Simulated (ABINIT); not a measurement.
# Bands of BN along high-symmetry lines

BN, hexagonal, space group P6₃/mmc (No. 194), a = 2.504 Å and c = 6.661 Å. The bands below were computed with PBE in ABINIT (a plane-wave cutoff of 980 eV). Dots are the computed points. Zero is the top of the valence band.

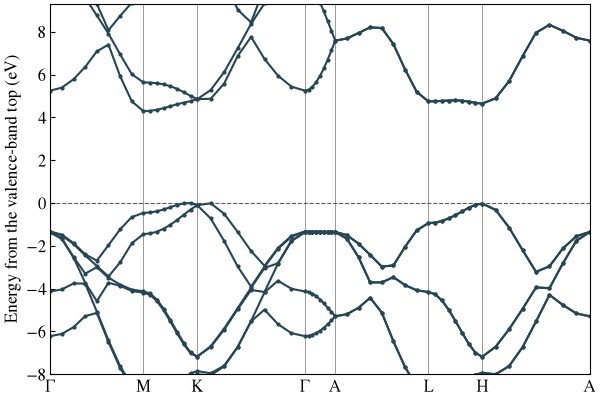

## Exercises

1. Where on the path is the highest filled state?
2. Where does the lowest empty state lie?
3. Is the gap on this path direct, and how large is it?

## Answers

1. Between K and M (about 12 % of the way from K). Another maximum, between K and Γ (about 13 % of the way from K), lies only 11 meV lower.
2. At M.
3. Indirect, 4.29 eV; the smallest vertical gap is 4.67 eV.

PBE as a rule gives too small a gap, so the measured one is probably larger.

Measured cost of this study's runs, whether or not they are used above (ABINIT, PBE, BN, 4 atoms, cutoff 36 Ha), all on 8 MPI ranks of Arm Neoverse V1, shared host:

| run | k-mesh | wall time |
| --- | --- | --- |
| SCF | 9×9×4 | 8.1 s |
| bands | – | 8.4 s |

Each time is that of one step. Some steps read the files of earlier runs, which need not all be listed here.
